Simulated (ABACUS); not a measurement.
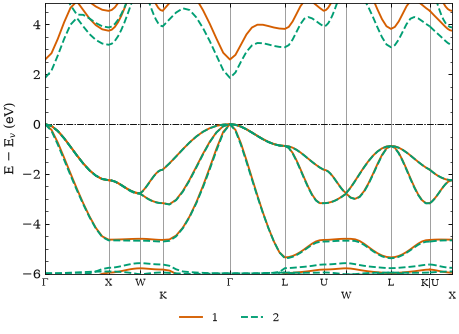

Band structures of zincblende ZnS, space group F-43m, 2 atoms in the primitive cell (cubic a = 5.404 Å), by two methods on the same cell. Each is counted from its own valence-band top.

### Which curve is which? The methods: LDA, rSCAN.

1 is rSCAN; 2 is LDA. rSCAN gives a gap of 2.59 eV along the path and LDA gives a gap of 1.86 eV along the path.

Settings. rSCAN: SG15 ONCV 1.2 PBE, no spin polarisation, no spin-orbit coupling, 1320 eV cutoff, Fermi-Dirac smearing of 0.05 eV (ABACUS 3.10.1). LDA: PseudoDojo NC SR 0.4.1 LDA stringent, no spin polarisation, no spin-orbit coupling, 1143 eV cutoff, Fermi-Dirac smearing of 0.05 eV (ABACUS 3.10.1).

The density is read from an earlier self-consistent run, whose mesh may be coarse. LDA, GGA and most meta-GGA functionals understate gaps. rSCAN: the potentials were made for another functional.

Cost: of two timed runs behind this (inputs of 2 atoms), the shorter needed 7.1 s of wall time and the longer 53 s, on 4 MPI ranks of AMD EPYC 9R45 (Zen 5) or Intel Xeon Platinum 8488C (Sapphire Rapids). The hosts were shared, so the times are rough.
